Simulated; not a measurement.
# Relaxation around a K vacancy in KAsF₆

A K vacancy in KAsF₆, a crystal with space group R3̄: charge state +1, in a supercell of 63 atoms. The atoms were relaxed with PBEsol.

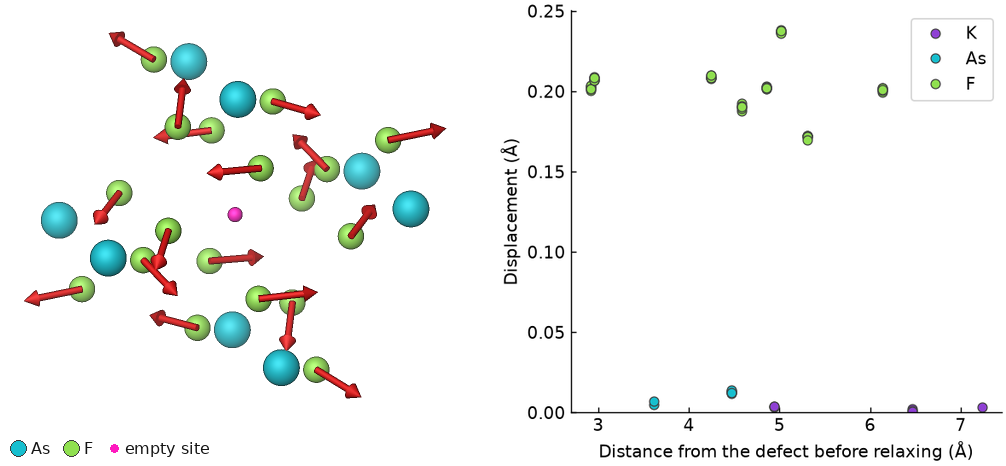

Left: the surroundings of the defect before relaxing, with arrows 7 times as long as the displacements. Right: how far each atom moves.

The nearest neighbours of the empty site are twelve F. Their distance from it grows from 2.93 to 2.97 Å on average. Most of their motion is sideways. The largest displacement is 0.24 Å; beyond 4.9 Å, half the shortest distance between a defect and its periodic image, no atom moves by more than 0.24 Å.

Measured cost: 2.2 min on 4 threads of Arm Neoverse V2, shared host (relaxation of atoms, PBEsol, K7As8F48, 63 atoms, charge +1, k-mesh 1×1×1, cutoff 420 eV).
